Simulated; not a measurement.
# ZnF$_{2}$: field-gradient calculation

ZnF$_{2}$ (12 atoms in the cell), computed with DFT, r2SCAN, plane-wave PAW, default files, scalar-relativistic, no spin polarisation.

The structure derives from a Materials Project entry. It belongs to a series of runs on one base structure; here: functional r2SCAN.

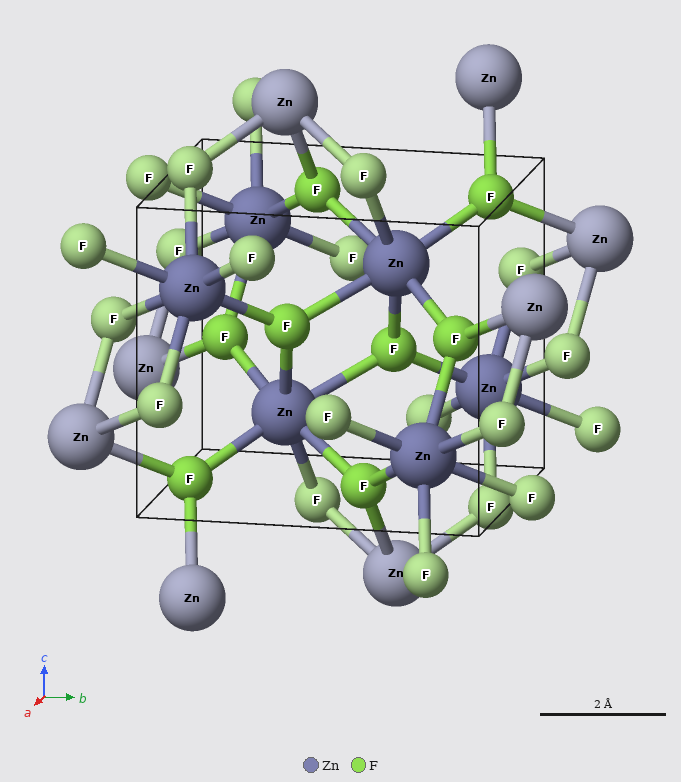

The structure as given in the input (ball-and-stick view of the cell of the calculation, seen slightly off an axis; neighbours outside the cell are drawn fainter). Near neighbours in the crystal (not all of them lie inside the picture): Zn has 6 F at 1.99 to 2.08 Å; F has 3 Zn at 1.99 to 2.08 Å.

**Input file**
```yaml
crystal:
  lattice:
    - [4.68134707, 0.0, 0.0]
    - [0.0, 5.65624053, 0.0]
    - [0.0, 0.0, 5.14288616]
  atoms:
    - { symbol: Zn, position: [0.5, 0.66262799, 0.75] }
    - { symbol: Zn, position: [0.0, 0.83737201, 0.25] }
    - { symbol: Zn, position: [0.5, 0.33737201, 0.25] }
    - { symbol: Zn, position: [0.0, 0.16262799, 0.75] }
    - { symbol: F, position: [0.73148075, 0.61147038, 0.08058668] }
    - { symbol: F, position: [0.23148075, 0.88852962, 0.91941332] }
    - { symbol: F, position: [0.76851925, 0.88852962, 0.58058668] }
    - { symbol: F, position: [0.26851925, 0.61147038, 0.41941332] }
    - { symbol: F, position: [0.73148075, 0.38852962, 0.58058668] }
    - { symbol: F, position: [0.23148075, 0.11147038, 0.41941332] }
    - { symbol: F, position: [0.76851925, 0.11147038, 0.08058668] }
    - { symbol: F, position: [0.26851925, 0.38852962, 0.91941332] }
kpoints:
  mp_grid: { grid: [6, 5, 5] }
scf:
  occupations: { method: fermi_dirac, width: 0.01 }
hamiltonian:
  xc: r2scan
  pseudopotentials: { kind: paw }
output:
  forces: true
  stress: true
  populations: true
  efg: { quadrupole_moments_barn: { Zn: 0.122 }, contact_densities: true }
  write_density: true
  write_potential: true
  elf: true
  volumetric_format: npy
```

Command:
```bash
dft run input.yaml --threads 1 --pin off --max-ram 3072MiB --backend cpu --events-out ev --progress --plain --runs-dir out
```

**Log**
```
Engine: dft, aarch64-unknown-linux-gnu
Pseudopotentials: kind: paw
Pseudopotential: Zn, paw, valence charge 12, recommended cutoff 500 eV (meta_gga), Zn.paw
Pseudopotential: F, paw, valence charge 7, recommended cutoff 500 eV (meta_gga), F.paw
Functional definition: r2SCAN
  parameter k0 = 0.174
  parameter k1 = 0.065
  parameter a1 = 4.9479
  exchange = r2scan_x(k0 = k0, k1 = k1, a1 = a1)
  correlation = r2scan_c
Crystal: 12 atoms, lattice volume = 136.178 Å³
Basis set: ecut = 500 eV, 3471 PW (Γ), exchange–correlation on 144×180×160 points (64 copies of the dense FFT grid, shifted against one another)
Bands: 64, of which v1, the nominal top of the filled ones, is band 52 counted from 1 (51 counted from 0)
Symmetry: 8 space group operations
Space group: Pbcn (ITA 60), of the structure as read, at distance tolerance 5.1e-5 Å
k-points: 36 of 150
Non-local potential: Zn, projectors of the file, l = 0: 2, l = 1: 2, l = 2: 3, l = 3: 1
Non-local potential: F, projectors of the file, l = 0: 2, l = 1: 2, l = 2: 1
PAW form: soft (Blöchl's): semilocal exchange-correlation on the pseudo side does not see the compensation charge
PAW frozen core: Zn, regenerated for the run's functional (the file was generated under x = pbe(κ = 0.804, μ = 0.2195149727645171), c = pbe(β = 0.06672455060314922))
PAW frozen core: F, regenerated for the run's functional (the file was generated under x = pbe(κ = 0.804, μ = 0.2195149727645171), c = pbe(β = 0.06672455060314922))
PAW one-centre angular grid: Zn, 590 points (default); XC on 261 of its mesh's 2673 points in the sphere
PAW one-centre angular grid: F, 302 points (default); XC on 160 Gauss nodes
Initial density: superposition of atomic densities (neutral atoms: chi_scale 0, normalization atom), corrected by the library's trained network
Initial wavefunctions: pseudopotential atomic-orbital guess
Functional: x = r2scan, c = r2scan; τ floored in thin density (d = 2e-4 eV/Å³)
SCF iter   1: F=—  HF=-19788.529289 eV  |F-HF|=—  |Δ(HF+E_count)|=         —  Δρ=1.68e-2  dr2=1.94e-1  dr2_τ=2.25e-1  ethr=1.77e-3  ⟨swp⟩=6.1  Hψ=9314  notcnv=0  defer=8
preconditioner: auto → Resta (q_TF=auto, 2.608 Å⁻¹)  ε∞=4.4  [insulator: Δε(μ)=4.618 eV  Ē_g=17.475 eV  σ=0.010 eV  W_gap=1.00  n_scr=38 (ndim 8)  ℏωp=32.5 eV  f_vac=0.094  D(μ)=0.00/eV (n_scr^D=0)  ε∞_Penn≈4.4]
SCF iter   2: F=—  HF=-19788.592026 eV  |F-HF|=—  |Δ(HF+E_count)|=   6.27e-2  Δρ=4.80e-3  dr2=1.70e-2  dr2_τ=2.61e-3  ethr=1.86e-4  ⟨swp⟩=2.2  Hψ=4437  notcnv=0  defer=255
SCF iter   3: F=—  HF=-19788.589737 eV  |F-HF|=—  |Δ(HF+E_count)|=   2.29e-3  Δρ=3.73e-3  dr2=7.94e-3  dr2_τ=5.18e-4  ethr=1.63e-5  ⟨swp⟩=2.0  Hψ=3706  notcnv=0  defer=255
SCF iter   4: F=—  HF=-19788.588258 eV  |F-HF|=—  |Δ(HF+E_count)|=   1.48e-3  Δρ=5.04e-4  dr2=3.18e-4  dr2_τ=5.82e-5  ethr=7.64e-6  ⟨swp⟩=2.0  Hψ=3081  notcnv=0  defer=255
SCF iter   5: F=—  HF=-19788.588235 eV  |F-HF|=—  |Δ(HF+E_count)|=   2.32e-5  Δρ=1.89e-4  dr2=1.83e-5  dr2_τ=4.27e-6  ethr=3.06e-7  ⟨swp⟩=2.0  Hψ=3850  notcnv=0  defer=255
SCF iter   6: F=—  HF=-19788.588272 eV  |F-HF|=—  |Δ(HF+E_count)|=   3.71e-5  Δρ=3.66e-5  dr2=2.18e-6  dr2_τ=8.17e-8  ethr=1.76e-8  ⟨swp⟩=2.0  Hψ=3633  notcnv=0  defer=255
SCF iter   7: F=-19788.588271 eV  HF=-19788.588271 eV  |F-HF|=2.00e-8  |Δ(HF+E_count)|=   2.85e-7  Δρ=1.08e-5  dr2=8.95e-8  dr2_τ=1.02e-8  ethr=9.62e-11  ⟨swp⟩=12.0  Hψ=18309  notcnv=0
SCF 1 converged in 7 iterations: F = -19788.588271 eV  dr2 = 8.95e-8
  greatest PAW one-centre occupation: 0.994 electrons in one spin orbital (limit 2), on the Zn atom at site 3 (counted from 0), in its partial waves of l = 2
SCF converged after 7 iterations
Free energy (F): -19788.588271 eV
Harris-Foulkes:  -19788.588271 eV  (|F-HF|=2.00e-8)
Internal energy: -19788.588271 eV  (E = F + TS)
E sigma→0 (E₀):  -19788.588271 eV
Fermi energy:    5.501766 eV
--- Per-component energies (eV) ---
  E_band       = -258.930812
  E_kinetic    = 2185.403345
  E_local      = -11388.923125  (includes V_loc(G=0)·N_el)
  E_nonlocal   = 3099.365840
  E_hartree    = 4580.852725
  E_xc         = -1120.400438
  E_vxc        = -1129.416233  (∫ρ·V_xc dr)
  E_paw        = -9064.850881  (= ΣΔE_a)
  E_vpaw       = -2264.787948  (= ΣTr[D̂ρ^β])
  E_aug_tail   = 0.007971  (compensation charges beyond the density's cutoff)
  E_vtau       = 77.697752  (kinetic-family band-sum trace: ∫τ·v_τ [+ j·A + Jᵃ·Aᵃ] dr)
  E_ewald      = -8079.062102
  E_core_change = -0.981607  (= ΣΔE_core)
  E_smearing   = -0.000000  (= −TS)
  E_closure    = 0.000000  (closes the sum)
  Σ components = -19788.588271   (vs F -19788.588271, Δ=0.00e0)
--- Forces (eV/Å), atoms counted from 1 ---
  atom   1  Zn     0.00000000    -0.00699811     0.00000000
  atom   2  Zn     0.00000000     0.00699811     0.00000000
  atom   3  Zn     0.00000000     0.00699811    -0.00000000
  atom   4  Zn     0.00000000    -0.00699811    -0.00000000
  atom   5  F     -0.00332645     0.01231954    -0.00601129
  atom   6  F     -0.00332645    -0.01231954     0.00601129
  atom   7  F      0.00332645    -0.01231954    -0.00601129
  atom   8  F      0.00332645     0.01231954     0.00601129
  atom   9  F     -0.00332645    -0.01231954    -0.00601129
  atom  10  F     -0.00332645     0.01231954     0.00601129
  atom  11  F      0.00332645     0.01231954    -0.00601129
  atom  12  F      0.00332645    -0.01231954     0.00601129
  max |Σ_I F_I| component: 3.47e-18 eV/Å
--- Stress (GPa, compression-positive) ---
       -0.281951       0.000000       0.000000
        0.000000      -0.209544       0.000000
        0.000000       0.000000      -0.366195
  P = ⅓ Tr σ = -0.2859 GPa (-2.859 kbar)
--- PAW observables at the nuclei: V_zz in 10²¹ V/m², potentials from the cell's mean, atoms counted from 1 ---
  atom   1  Zn V_zz =    -0.966006   η = 0.1434   by run symmetry: allowed   C_q = -2.8497 MHz
            electrostatic potential = -3943.211337 V   contact ρ = 166418.181122 e/Å³
  atom   2  Zn V_zz =    -0.966006   η = 0.1434   by run symmetry: allowed   C_q = -2.8497 MHz
            electrostatic potential = -3943.211337 V   contact ρ = 166418.181122 e/Å³
  atom   3  Zn V_zz =    -0.966006   η = 0.1434   by run symmetry: allowed   C_q = -2.8497 MHz
            electrostatic potential = -3943.211337 V   contact ρ = 166418.181122 e/Å³
  atom   4  Zn V_zz =    -0.966006   η = 0.1434   by run symmetry: allowed   C_q = -2.8497 MHz
            electrostatic potential = -3943.211337 V   contact ρ = 166418.181122 e/Å³
  atom   5  F  V_zz =    -8.191880   η = 0.5979   by run symmetry: allowed
            electrostatic potential = -737.987034 V   contact ρ = 3120.256780 e/Å³
  atom   6  F  V_zz =    -8.191880   η = 0.5979   by run symmetry: allowed
            electrostatic potential = -737.987034 V   contact ρ = 3120.256780 e/Å³
  atom   7  F  V_zz =    -8.191880   η = 0.5979   by run symmetry: allowed
            electrostatic potential = -737.987034 V   contact ρ = 3120.256780 e/Å³
  atom   8  F  V_zz =    -8.191880   η = 0.5979   by run symmetry: allowed
            electrostatic potential = -737.987034 V   contact ρ = 3120.256780 e/Å³
  atom   9  F  V_zz =    -8.191880   η = 0.5979   by run symmetry: allowed
            electrostatic potential = -737.987034 V   contact ρ = 3120.256780 e/Å³
  atom  10  F  V_zz =    -8.191880   η = 0.5979   by run symmetry: allowed
            electrostatic potential = -737.987034 V   contact ρ = 3120.256780 e/Å³
  atom  11  F  V_zz =    -8.191880   η = 0.5979   by run symmetry: allowed
            electrostatic potential = -737.987034 V   contact ρ = 3120.256780 e/Å³
  atom  12  F  V_zz =    -8.191880   η = 0.5979   by run symmetry: allowed
            electrostatic potential = -737.987034 V   contact ρ = 3120.256780 e/Å³
--- Band table (eV; the first three rows and the last of 36) ---
  k-point 0: bands = ["-19.6370", "-19.0717", "-19.0408", "-18.9279", "-18.8918", "-18.8610", "-18.8444", "-18.7941", "-2.4182", "-1.9349", "-1.8198", "-1.6662", "-1.5608", "-1.4774", "-1.3182", "-1.2395", "-1.1699", "-0.7570", "-0.5680", "-0.4569", "-0.3930", "-0.3835", "-0.3289", "-0.2327", "-0.0515", "0.2954", "0.3410", "0.3584", "0.4317", "0.4383", "0.4909", "0.5009", "0.7679", "0.7846", "0.9275", "1.0423", "1.2028", "1.3728", "1.4707", "1.6319", "1.7136", "1.8385", "1.9577", "1.9637", "2.0204", "2.1613", "2.2409", "2.4292", "2.8428", "3.1190", "3.2493", "3.2870", "7.7037", "12.6969", "13.2541", "13.6876", "14.0529", "14.4745", "14.8346", "16.7392", "17.7228", "17.8249", "17.9019", "17.9135"]
  k-point 1: bands = ["-19.5888", "-19.1182", "-19.0539", "-18.9153", "-18.9061", "-18.8497", "-18.8423", "-18.7993", "-2.3945", "-1.9837", "-1.8244", "-1.7090", "-1.5619", "-1.3959", "-1.2592", "-1.1366", "-1.1064", "-0.9734", "-0.6414", "-0.3764", "-0.3505", "-0.2997", "-0.2088", "-0.0679", "-0.0650", "0.1971", "0.2233", "0.3018", "0.4331", "0.4596", "0.4892", "0.6161", "0.6846", "0.7033", "0.9589", "1.0497", "1.0741", "1.2757", "1.4904", "1.5368", "1.6974", "1.7096", "1.7644", "1.9883", "2.1246", "2.1411", "2.1901", "2.8246", "2.9207", "2.9751", "3.2407", "3.2724", "8.1957", "12.3015", "12.7772", "13.7166", "14.4636", "14.5390", "15.2530", "16.0909", "17.4582", "17.6079", "17.7303", "18.0544"]
  k-point 2: bands = ["-19.4578", "-19.2823", "-19.0073", "-18.9501", "-18.8849", "-18.8557", "-18.8304", "-18.8132", "-2.3478", "-2.2417", "-1.7732", "-1.6835", "-1.2760", "-1.2640", "-1.1476", "-1.1137", "-0.9759", "-0.9701", "-0.7913", "-0.4032", "-0.3916", "-0.3840", "-0.2624", "-0.2059", "0.0682", "0.2813", "0.2835", "0.3415", "0.3878", "0.4944", "0.5186", "0.5363", "0.5929", "0.6373", "0.9187", "0.9392", "1.0524", "1.0687", "1.4707", "1.5567", "1.7030", "1.7112", "1.7128", "1.9919", "2.0535", "2.1195", "2.2960", "2.5127", "3.1651", "3.1803", "3.2319", "3.2447", "9.3838", "10.8438", "13.0458", "13.5018", "14.4297", "15.0877", "15.5335", "16.1841", "16.9085", "16.9451", "17.3772", "17.4868"]
  k-point 35: bands = ["-19.1555", "-19.1555", "-19.0482", "-19.0482", "-18.9479", "-18.9479", "-18.9022", "-18.9022", "-2.0894", "-2.0894", "-1.9811", "-1.9811", "-1.3172", "-1.3172", "-1.2607", "-1.2607", "-0.8059", "-0.8059", "-0.5322", "-0.5322", "-0.3137", "-0.3137", "-0.0089", "-0.0089", "0.0821", "0.0821", "0.1471", "0.1471", "0.4852", "0.4852", "0.5354", "0.5354", "0.7769", "0.7769", "0.9392", "0.9392", "1.1834", "1.1834", "1.3682", "1.3682", "1.6019", "1.6019", "1.9593", "1.9593", "2.0602", "2.0602", "2.2587", "2.2587", "2.9638", "2.9638", "3.1323", "3.1323", "11.7142", "11.7142", "12.1892", "12.1892", "14.0648", "14.0648", "14.5539", "14.5539", "18.1299", "18.1299", "18.5823", "18.5823"]
--- Löwdin populations: 12 sites ---
  site symbol       q [e]
     0     Zn     10.4167
     1     Zn     10.4167
     2     Zn     10.4167
     3     Zn     10.4167
     4      F      7.7343
     5      F      7.7343
     6      F      7.7343
     7      F      7.7343
     8      F      7.7343
     9      F      7.7343
    10      F      7.7343
    11      F      7.7343
  spilling = 0.004412 (of n_electrons = 104.000000)
```

**File rho_z.tsv**
```
# z_ang	rho[e/angstrom^3]
# format = dft-planar-average/11
# lattice	4.681347070	0.000000000	0.000000000
# lattice	0.000000000	5.656240530	0.000000000
# lattice	0.000000000	0.000000000	5.142886160
# sites	12
# site	30	2.340673535	3.747983293	3.857164620
# site	30	0.000000000	4.736377502	1.285721540
# site	30	2.340673535	1.908257237	1.285721540
# site	30	0.000000000	0.919863028	3.857164620
# site	9	3.424315266	3.458623546	0.414448121
# site	9	1.083641731	5.025737249	4.728438039
# site	9	3.597705339	5.025737249	2.985891201
# site	9	1.257031804	3.458623546	2.156994959
# site	9	3.424315266	2.197616984	2.985891201
# site	9	1.083641731	0.630503281	2.156994959
# site	9	3.597705339	0.630503281	0.414448121
# site	9	1.257031804	2.197616984	4.728438039
0.000000	6.103933e-1
0.128572	6.496214e-1
0.257144	7.295224e-1
0.385716	7.770101e-1
0.514289	7.486427e-1
0.642861	6.578766e-1
0.771433	5.753584e-1
0.900005	6.059583e-1
1.028577	8.186618e-1
1.157149	1.128077e0
1.285722	1.282323e0
1.414294	1.128077e0
1.542866	8.186618e-1
1.671438	6.059583e-1
1.800010	5.753584e-1
1.928582	6.578766e-1
2.057154	7.486427e-1
2.185727	7.770101e-1
2.314299	7.295224e-1
2.442871	6.496214e-1
2.571443	6.103933e-1
2.700015	6.496214e-1
2.828587	7.295224e-1
2.957160	7.770101e-1
3.085732	7.486427e-1
3.214304	6.578766e-1
3.342876	5.753584e-1
3.471448	6.059583e-1
3.600020	8.186618e-1
3.728592	1.128077e0
3.857165	1.282323e0
3.985737	1.128077e0
4.114309	8.186618e-1
4.242881	6.059583e-1
4.371453	5.753584e-1
4.500025	6.578766e-1
4.628598	7.486427e-1
4.757170	7.770101e-1
4.885742	7.295224e-1
5.014314	6.496214e-1
```

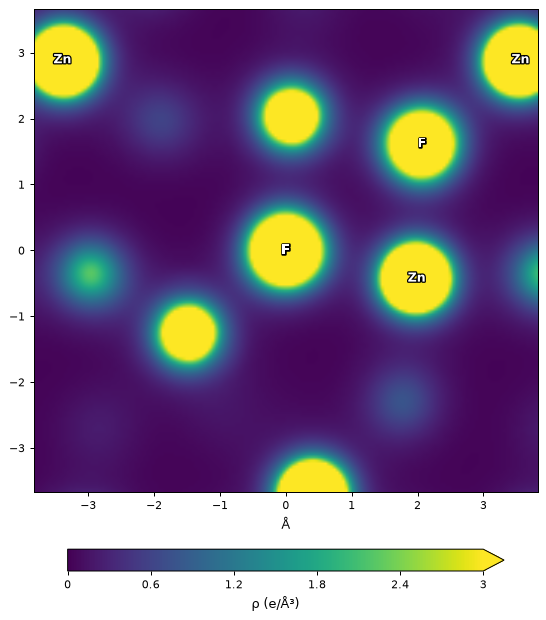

Valence pseudo-density on the (111) plane of the conventional cell. Zn–F (1.99 Å): the density is about 0.48 e/Å³ at the midpoint. Zn–F (2.04 Å): the density is about 0.43 e/Å³ at the midpoint. Zn–F (2.08 Å): ρ is about 0.39 e/Å³ halfway. Away from the nuclei the density in this plane falls to 0.03 e/Å³ at its lowest. The fields are those of the smooth PAW valence density.

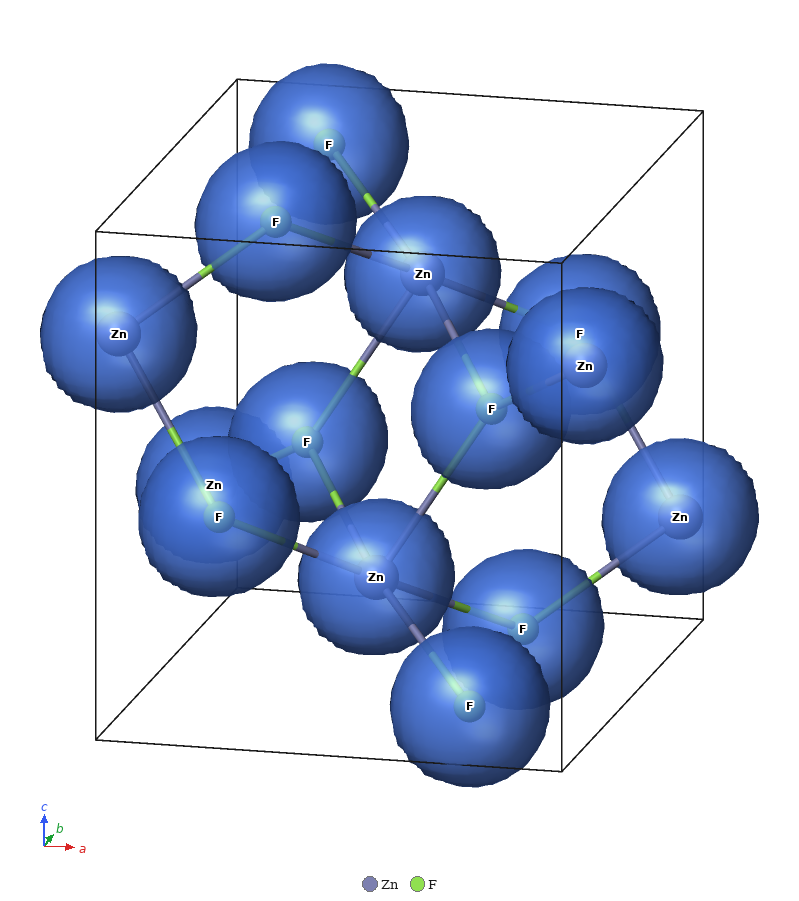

Isosurface of the valence charge density (pseudo) at 0.8 e/Å³ (blue), seen slightly off an axis. Sticks mark near contacts. The outline is the cell set on symmetry axes. At this value the density breaks into separate islands; it holds about 80 % of the electrons treated as valence. It is pinched off along the Zn–F (1.99 Å), Zn–F (2.04 Å) and Zn–F (2.08 Å) contacts. On the grid the lowest density along these lines, outside the cores, is 0.48 e/Å³ (Zn–F, 1.99 Å), 0.43 e/Å³ (Zn–F, 2.04 Å) and 0.38 e/Å³ (Zn–F, 2.08 Å).

**Key numbers**

```csv
quantity,value
outcome,converged
space group (tolerance 0.01 Å),Pbcn (60)
electrons treated,104
free energy,−19788.5883 eV
Fermi energy,5.502 eV
gap on the k-point mesh,4.42 eV
pressure,−0.29 GPa
field gradient V_zz (10²¹ V/m²),"Zn −0.97, Zn −0.97, Zn −0.97, Zn −0.97, F −8.19, F −8.19, F −8.19, F −8.19 (the first 8 of 12 sites)"
largest force (length of the vector),0.014 eV/Å
hardware,"1 thread of Arm Neoverse V1, 24 GiB of memory available, shared host"
wall time,77 s
peak memory,0.79 GiB
```
